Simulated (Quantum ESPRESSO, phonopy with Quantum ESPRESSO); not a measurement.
# HfO2 (Fm-3m): a volume series of phonon spectra, part 7 of 8

Aim: how the vibrations of HfO2 shift with volume, and the expansion that follows.

Quantum ESPRESSO 7.5; DFT PBEsol, scalar-relativistic, plane waves, PseudoDojo norm-conserving pseudopotentials.

So far. Step 16 (Lattice dynamics at this volume, V/V0 0.985): The time given is that of the 2 pw.x runs on displaced cells behind this step. Step 17 (Ground state at this cell, V/V0 1.03): The run ends at a pressure of -7.48 GPa.

## Step 18: Born charges and dielectric tensor

In a polar crystal the Born charges and ε∞ give the long-range dipole term that a finite supercell misses. They are those of this k-mesh and were not tested on a denser one; where the gap is small they converge slowly, and the LO modes with them.

The input, ph.in:

```
phonons
&inputph
   prefix = 'x'
   outdir = './tmp'
   fildyn = 'x.dyn'
   tr2_ph = 1.0d-18
   epsil = .true.
/
0.000000000 0.000000000 0.000000000
```

The input, scf.in:

```
&control
   calculation = 'scf'
   prefix = 'x'
   outdir = './tmp'
   pseudo_dir = './pseudo'
   tprnfor = .true.
   tstress = .true.
/
&system
   ibrav = 0
   nat = 3
   ntyp = 2
   ecutwfc = 84.0
   occupations = 'fixed'
   nbnd = 14
/
&electrons
   conv_thr = 1.0d-12
   mixing_beta = 0.7
   electron_maxstep = 100
/
ATOMIC_SPECIES
 Hf    178.4900  Hf.upf
 O      15.9990  O.upf
CELL_PARAMETERS angstrom
     0.000000000    2.535677979    2.535677979
     2.535677979    0.000000000    2.535677979
     2.535677979    2.535677979    0.000000000
ATOMIC_POSITIONS crystal
 Hf     0.000000000   0.000000000   0.000000000
 O      0.250000000   0.250000000   0.250000000
 O      0.750000000   0.750000000   0.750000000
K_POINTS automatic
 8 8 8 0 0 0
```

Launch:

```sh
OMP_NUM_THREADS=1 mpirun -n 8 ph.x -nk 8 -in ph.in > ph.out
```

The log of the run:

```text
[banner, memory and clock lines left out]
Program PHONON v.7.5

     ./tmp/x.save/

     IMPORTANT: XC functional enforced from input :
     Exchange-correlation= PBESOL
                           (   1   4  10   8   0   0   0)
     Any further DFT definition will be discarded
     Please, verify this is what you really want

     G-vector sticks info

     Reading collected, re-writing distributed wavefunctions in ./tmp/

     Number and degeneracy of irreps per q-point
       N         xq(1)         xq(2)         xq(3)   N irreps
[...]
freq (    1) =      -0.658741 [THz] =     -21.973235 [cm-1]
     freq (    2) =      -0.658741 [THz] =     -21.973235 [cm-1]
     freq (    3) =      -0.658741 [THz] =     -21.973235 [cm-1]
[...]
freq (    8) =      16.705479 [THz] =     557.234798 [cm-1]
     freq (    9) =      16.705479 [THz] =     557.234798 [cm-1]
 **************************************************************************

     Mode symmetry, O_h (m-3m)  point group:

     freq (   1-   3) =        -22.0  [cm-1]   --> T_1u G_15  G_4- I
     freq (   4-   6) =        199.2  [cm-1]   --> T_1u G_15  G_4- I
     freq (   7-   9) =        557.2  [cm-1]   --> T_2g G_25' G_5+ R
```

It took 1.7 min on 8 MPI ranks of Arm Neoverse V1, shared host.

ε∞:

```
5.25 0.00 0.00
0.00 5.25 0.00
0.00 0.00 5.25
```

The Born charges sum to zero within 5.4e-4 e; the rest is removed before use. Acoustic frequencies in this log differ from zero by the error of the sum rule, which ph.x does not impose. This version of ph.x has a suspected fault in its gradient-corrected response, so the tensors carry some doubt.

## Step 19: A displaced supercell

One atom (for the harmonic constants) or a pair of atoms (for the cubic ones) is moved by a few hundredths of an ångström; the forces on all atoms give a column of force constants. The threshold is tight because the forces are small.

System of this step: HfO2. It takes space group Imm2 (No. 44, orthorhombic). The conventional cell has a = 7.172 Å, b = 10.143 Å, c = 7.172 Å, α = 90.00°, β = 90.00°, γ = 90.00°. Nearest to Hf lie 8 O at 2.18 to 2.21 Å. Nearest to Hf lie 8 O at 2.20 Å. O has 4 Hf at 2.18 to 2.20 Å nearest. Farther neighbours and most contacts between anions are not listed.

The input, disp-00001.in:

```
&control
   calculation = 'scf'
   prefix = 'x'
   outdir = './tmp'
   pseudo_dir = './pseudo'
   tprnfor = .true.
   disk_io = 'none'
/
&system
   ibrav = 0
   nat = 24
   ntyp = 2
   ecutwfc = 84.0
   occupations = 'fixed'
   nbnd = 98
/
&electrons
   conv_thr = 1.0d-11
   mixing_beta = 0.7
   electron_maxstep = 100
/
ATOMIC_SPECIES
 Hf    178.4900  Hf.upf
 O      15.9990  O.upf
CELL_PARAMETERS angstrom
     0.000000000    5.071355958    5.071355958
     5.071355958    0.000000000    5.071355958
     5.071355958    5.071355958    0.000000000
ATOMIC_POSITIONS crystal
 Hf     0.002788630   0.000000000   0.000000000
 Hf     0.500000000   0.000000000   0.000000000
 Hf     0.000000000   0.500000000   0.000000000
 Hf     0.500000000   0.500000000   0.000000000
 Hf     0.000000000   0.000000000   0.500000000
 Hf     0.500000000   0.000000000   0.500000000
 Hf     0.000000000   0.500000000   0.500000000
 Hf     0.500000000   0.500000000   0.500000000
 O      0.125000000   0.125000000   0.125000000
 O      0.625000000   0.125000000   0.125000000
 O      0.125000000   0.625000000   0.125000000
 O      0.625000000   0.625000000   0.125000000
 O      0.125000000   0.125000000   0.625000000
 O      0.625000000   0.125000000   0.625000000
 O      0.125000000   0.625000000   0.625000000
 O      0.625000000   0.625000000   0.625000000
 O      0.375000000   0.375000000   0.375000000
 O      0.875000000   0.375000000   0.375000000
 O      0.375000000   0.875000000   0.375000000
 O      0.875000000   0.875000000   0.375000000
 O      0.375000000   0.375000000   0.875000000
 O      0.875000000   0.375000000   0.875000000
 O      0.375000000   0.875000000   0.875000000
 O      0.875000000   0.875000000   0.875000000
K_POINTS automatic
 3 3 3 0 0 0
```

Launch:

```sh
OMP_NUM_THREADS=1 mpirun -n 4 pw.x -nk 4 -in disp-00001.in > disp-00001.out
```

The log of the run:

```text
[banner, memory and clock lines left out]
Program PWSCF v.7.5

     Message from routine setup:
     using ibrav=0 with symmetry is DISCOURAGED, use correct ibrav instead

     G-vector sticks info

     bravais-lattice index     =            0
     lattice parameter (alat)  =      13.5531  a.u.
     unit-cell volume          =    1760.3494 (a.u.)^3
     number of atoms/cell      =           24
     number of atomic types    =            2
     number of electrons       =       192.00
[...]
atom    1 type  1   force =     0.00000000   -0.00725093   -0.00725093
     atom    2 type  1   force =     0.00000000    0.00488621    0.00488621
     atom    3 type  1   force =     0.00238374   -0.00243170    0.00250186
[...]
atom   23 type  2   force =     0.00063280    0.00026619    0.00026619
     atom   24 type  2   force =    -0.00078141    0.00008851    0.00008851

     Total force =     0.015387     Total SCF correction =     0.000003
     Message from routine punch:
     Nothing written, as per user request (disk_io='none')
[key lines of the parts left out:]
!    total energy              =   -1433.26987802 Ry
convergence has been achieved in  30 iterations
```

Run time: 7.5 min. Hardware: 4 MPI ranks.

## Step 20: Lattice dynamics at this volume, V/V0 1.03

This step: DFT PBEsol, scalar-relativistic, plane waves, PseudoDojo norm-conserving pseudopotentials (phonopy with Quantum ESPRESSO 4.10.0 / 7.5).

The job ended after 13 min (8 threads; 81 min of CPU time).

Phonopy, LO-TO term from ph.x's tensors. Phonon branches along the path, in cm⁻¹:

```csv
point,branch 1,branch 2,branch 3,branch 4,branch 5,branch 6,branch 7,branch 8,branch 9
Γ,0,0,0,206,206,560,560,560,603
X,-241,85,85,249,280,280,544,544,675
U,-118,88,132,206,318,332,526,559,644
jump to K,-118,88,132,205,318,332,526,559,644
Γ,0,0,0,206,206,560,560,560,603
L,79,79,175,383,383,489,495,495,572
W,84,132,138,176,176,450,450,614,615
X,-241,85,85,249,280,280,544,544,675
```

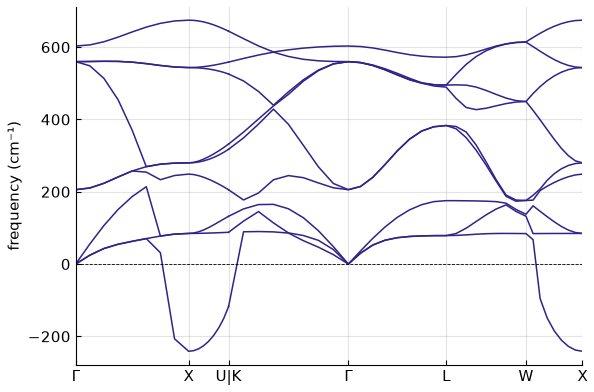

Phonon branches along the path.

The lowest frequency on the path is -241 cm⁻¹, so the cell is unstable here and gives no valid free energy. The highest zone-centre mode (no LO–TO term) moved by -4.4 % for a volume change of +3.0 %.

The time given is that of the 2 pw.x runs on displaced cells behind this step.

## Step 21: Ground state at this cell, V/V0 0.97

A tight ground state at this cell gives the energy of this member; its pressure is the stress at this cutoff, which can carry an offset from the finite basis.

This step: DFT PBEsol, scalar-relativistic, plane waves, PseudoDojo norm-conserving pseudopotentials (Quantum ESPRESSO 7.5).

System of this step: HfO2. Symmetry: Fm-3m, No. 225, cubic system. The conventional cell has a = 4.971 Å, b = 4.971 Å, c = 4.971 Å, α = 90.00°, β = 90.00°, γ = 90.00°. Nearest to Hf lie 8 O at 2.15 Å. Nearest to O lie 4 Hf at 2.15 Å. Farther neighbours and most contacts between anions are not listed.

Changes to scf.in since step 18:

```diff
@@ -25,5 +25,5 @@
 CELL_PARAMETERS angstrom
-     0.000000000    2.535677979    2.535677979
-     2.535677979    0.000000000    2.535677979
-     2.535677979    2.535677979    0.000000000
+     0.000000000    2.485453270    2.485453270
+     2.485453270    0.000000000    2.485453270
+     2.485453270    2.485453270    0.000000000
 ATOMIC_POSITIONS crystal
```

Launch:

```sh
OMP_NUM_THREADS=1 mpirun -n 8 pw.x -nk 8 -in scf.in > scf.out
```

The log of the run:

```text
[banner, memory and clock lines left out]
Program PWSCF v.7.5

     Message from routine setup:
     using ibrav=0 with symmetry is DISCOURAGED, use correct ibrav instead

     G-vector sticks info

     bravais-lattice index     =            0
     lattice parameter (alat)  =       6.6423  a.u.
     unit-cell volume          =     207.2256 (a.u.)^3
     number of atoms/cell      =            3
     number of atomic types    =            2
     number of electrons       =        24.00
[...]
atom    3 type  2   force =     0.00000000   -0.00000000   -0.00000000

     Total force =     0.000000     Total SCF correction =     0.000000

     Computing stress (Cartesian axis) and pressure

          total   stress  (Ry/bohr**3)                   (kbar)     P=       86.93
[...]
-0.00000000   0.00059096  -0.00000000           -0.00       86.93       -0.00
  -0.00000000  -0.00000000   0.00059096           -0.00       -0.00       86.93

     XML data file, charge density, pseudopotentials, collected wavefunctions
[key lines of the parts left out:]
!    total energy              =    -179.15855968 Ry
convergence has been achieved in  18 iterations
```

Wall time 6.9 s (8 MPI ranks).

The run ends at a pressure of 8.69 GPa.

## Step 22: Born charges and dielectric tensor

In a polar crystal the Born charges and ε∞ give the long-range dipole term that a finite supercell misses. They are those of this k-mesh and were not tested on a denser one; where the gap is small they converge slowly, and the LO modes with them.

ph.in is that of step 18.

scf.in is that of step 21.

Launch:

```sh
OMP_NUM_THREADS=1 mpirun -n 8 ph.x -nk 8 -in ph.in > ph.out
```

The log of the run:

```text
[banner, memory and clock lines left out]
Program PHONON v.7.5

     ./tmp/x.save/

     IMPORTANT: XC functional enforced from input :
     Exchange-correlation= PBESOL
                           (   1   4  10   8   0   0   0)
     Any further DFT definition will be discarded
     Please, verify this is what you really want

     G-vector sticks info

     Reading collected, re-writing distributed wavefunctions in ./tmp/

     Number and degeneracy of irreps per q-point
       N         xq(1)         xq(2)         xq(3)   N irreps
[...]
freq (    1) =      -0.624462 [THz] =     -20.829797 [cm-1]
     freq (    2) =      -0.624462 [THz] =     -20.829797 [cm-1]
     freq (    3) =      -0.624462 [THz] =     -20.829797 [cm-1]
[...]
freq (    8) =      18.320950 [THz] =     611.121110 [cm-1]
     freq (    9) =      18.320950 [THz] =     611.121110 [cm-1]
 **************************************************************************

     Mode symmetry, O_h (m-3m)  point group:

     freq (   1-   3) =        -20.8  [cm-1]   --> T_1u G_15  G_4- I
     freq (   4-   6) =        263.9  [cm-1]   --> T_1u G_15  G_4- I
     freq (   7-   9) =        611.1  [cm-1]   --> T_2g G_25' G_5+ R
```

Wall time 1.7 min (8 MPI ranks); 13 min of CPU time.

ε∞:

```
5.21 0.00 0.00
0.00 5.21 0.00
0.00 0.00 5.21
```

The Born charges sum to zero within 5.1e-4 e; the rest is removed before use. Acoustic frequencies in this log differ from zero by the error of the sum rule, which ph.x does not impose. This version of ph.x has a suspected fault in its gradient-corrected response, so the tensors carry some doubt.

## Step 23: A displaced supercell

One atom (for the harmonic constants) or a pair of atoms (for the cubic ones) is moved by a few hundredths of an ångström; the forces on all atoms give a column of force constants. The threshold is tight because the forces are small.

System of this step: HfO2. It takes space group Imm2 (No. 44, orthorhombic). Conventional cell: a = 7.030 Å, b = 9.942 Å, c = 7.030 Å, α = 90.00°, β = 90.00°, γ = 90.00°. Nearest to Hf lie 8 O at 2.14 to 2.17 Å. Nearest to Hf lie 8 O at 2.15 Å. Hf has 8 O at 2.15 Å nearest. O has 4 Hf at 2.14 to 2.15 Å nearest. Farther neighbours and most contacts between anions are not listed.

Changes to disp-00001.in since step 19:

```diff
@@ -25,7 +25,7 @@
 CELL_PARAMETERS angstrom
-     0.000000000    5.071355958    5.071355958
-     5.071355958    0.000000000    5.071355958
-     5.071355958    5.071355958    0.000000000
+     0.000000000    4.970906540    4.970906540
+     4.970906540    0.000000000    4.970906540
+     4.970906540    4.970906540    0.000000000
 ATOMIC_POSITIONS crystal
- Hf     0.002788630   0.000000000   0.000000000
+ Hf     0.002844981   0.000000000   0.000000000
  Hf     0.500000000   0.000000000   0.000000000
```

Launch:

```sh
OMP_NUM_THREADS=1 mpirun -n 4 pw.x -nk 4 -in disp-00001.in > disp-00001.out
```

The log of the run:

```text
[banner, memory and clock lines left out]
Program PWSCF v.7.5

     Message from routine setup:
     using ibrav=0 with symmetry is DISCOURAGED, use correct ibrav instead

     G-vector sticks info

     bravais-lattice index     =            0
     lattice parameter (alat)  =      13.2846  a.u.
     unit-cell volume          =    1657.8048 (a.u.)^3
     number of atoms/cell      =           24
     number of atomic types    =            2
     number of electrons       =       192.00
[...]
atom    1 type  1   force =     0.00000000   -0.00938931   -0.00938931
     atom    2 type  1   force =     0.00000000    0.00530063    0.00530063
     atom    3 type  1   force =     0.00259419   -0.00258952    0.00270569
[...]
atom   23 type  2   force =     0.00009838    0.00076467    0.00076467
     atom   24 type  2   force =    -0.00029432    0.00054822    0.00054822

     Total force =     0.018151     Total SCF correction =     0.000003
     Message from routine punch:
     Nothing written, as per user request (disk_io='none')
[key lines of the parts left out:]
!    total energy              =   -1433.26820879 Ry
convergence has been achieved in  22 iterations
```

Wall time 5.4 min (4 MPI ranks).

## Step 24: Phonons, V/V0 0.97

This step: DFT PBEsol, scalar-relativistic, plane waves, PseudoDojo norm-conserving pseudopotentials (phonopy with Quantum ESPRESSO 4.10.0 / 7.5).

Wall time 12 min (8 threads).

The lowest frequency on the path is -204 cm⁻¹, so the cell is unstable here and gives no valid free energy. The highest zone-centre mode (no LO–TO term) moved by +4.7 % for a volume change of -3.0 %.

The time given is that of the 2 pw.x runs on displaced cells behind this step.

## Step 25: Self-consistent run, V/V0 1.05

A tight ground state at this cell gives the energy of this member; its pressure is the stress at this cutoff, which can carry an offset from the finite basis.

This step: DFT PBEsol, scalar-relativistic, plane waves, PseudoDojo norm-conserving pseudopotentials (Quantum ESPRESSO 7.5).

System of this step: HfO2. Symmetry: Fm-3m, No. 225, cubic system. The conventional cell has a = 5.104 Å, b = 5.104 Å, c = 5.104 Å, α = 90.00°, β = 90.00°, γ = 90.00°. Nearest to Hf lie 8 O at 2.21 Å. Nearest to O lie 4 Hf at 2.21 Å. Farther neighbours and most contacts between anions are not listed.

Changes to scf.in since step 22:

```diff
@@ -25,5 +25,5 @@
 CELL_PARAMETERS angstrom
-     0.000000000    2.485453270    2.485453270
-     2.485453270    0.000000000    2.485453270
-     2.485453270    2.485453270    0.000000000
+     0.000000000    2.551985038    2.551985038
+     2.551985038    0.000000000    2.551985038
+     2.551985038    2.551985038    0.000000000
 ATOMIC_POSITIONS crystal
```

Launch:

```sh
OMP_NUM_THREADS=1 mpirun -n 8 pw.x -nk 8 -in scf.in > scf.out
```

The log of the run:

```text
[banner, memory and clock lines left out]
Program PWSCF v.7.5

     Message from routine setup:
     using ibrav=0 with symmetry is DISCOURAGED, use correct ibrav instead

     G-vector sticks info

     bravais-lattice index     =            0
     lattice parameter (alat)  =       6.8201  a.u.
     unit-cell volume          =     224.3164 (a.u.)^3
     number of atoms/cell      =            3
     number of atomic types    =            2
     number of electrons       =        24.00
[...]
atom    3 type  2   force =     0.00000000    0.00000000   -0.00000000

     Total force =     0.000000     Total SCF correction =     0.000000

     Computing stress (Cartesian axis) and pressure

          total   stress  (Ry/bohr**3)                   (kbar)     P=     -118.32
[...]
-0.00000000  -0.00080434  -0.00000000           -0.00     -118.32       -0.00
  -0.00000000  -0.00000000  -0.00080434           -0.00       -0.00     -118.32

     XML data file, charge density, pseudopotentials, collected wavefunctions
[key lines of the parts left out:]
!    total energy              =    -179.15595799 Ry
convergence has been achieved in  20 iterations
```

Wall time 7.7 s (8 MPI ranks).

The run ends at a pressure of -11.83 GPa.

## Step 26: Born charges and dielectric tensor

In a polar crystal the Born charges and ε∞ give the long-range dipole term that a finite supercell misses. They are those of this k-mesh and were not tested on a denser one; where the gap is small they converge slowly, and the LO modes with them.

ph.in is that of step 22.

scf.in is that of step 25.

Launch:

```sh
OMP_NUM_THREADS=1 mpirun -n 8 ph.x -nk 8 -in ph.in > ph.out
```

The log of the run:

```text
[banner, memory and clock lines left out]
Program PHONON v.7.5

     ./tmp/x.save/

     IMPORTANT: XC functional enforced from input :
     Exchange-correlation= PBESOL
                           (   1   4  10   8   0   0   0)
     Any further DFT definition will be discarded
     Please, verify this is what you really want

     G-vector sticks info

     Reading collected, re-writing distributed wavefunctions in ./tmp/

     Number and degeneracy of irreps per q-point
       N         xq(1)         xq(2)         xq(3)   N irreps
[...]
freq (    1) =      -0.673743 [THz] =     -22.473662 [cm-1]
     freq (    2) =      -0.673743 [THz] =     -22.473662 [cm-1]
     freq (    3) =      -0.673743 [THz] =     -22.473662 [cm-1]
[...]
freq (    8) =      16.207505 [THz] =     540.624174 [cm-1]
     freq (    9) =      16.207505 [THz] =     540.624174 [cm-1]
 **************************************************************************

     Mode symmetry, O_h (m-3m)  point group:

     freq (   1-   3) =        -22.5  [cm-1]   --> T_1u G_15  G_4- I
     freq (   4-   6) =        176.4  [cm-1]   --> T_1u G_15  G_4- I
     freq (   7-   9) =        540.6  [cm-1]   --> T_2g G_25' G_5+ R
```

Run time: 1.7 min. Hardware: 8 MPI ranks; 14 min of CPU time.

The Born charges sum to zero within 5.5e-4 e; the rest is removed before use. Acoustic frequencies in this log differ from zero by the error of the sum rule, which ph.x does not impose. This version of ph.x has a suspected fault in its gradient-corrected response, so the tensors carry some doubt.

[end of part 7 of 8]

[Logs are printed without paths, hosts, clocks, repeated set-up lines and the standing remarks that a program may print on its own settings, such as how far it seeks lower states.]

[Hosts, paths, dates, database ids (printed as entryN), source tags and the programs' standing remarks are cut or masked in the printed files.]

[A step with changed settings may run another functional than the one named; its input shows which.]

[Of the runs on displaced cells, only some may be shown.]
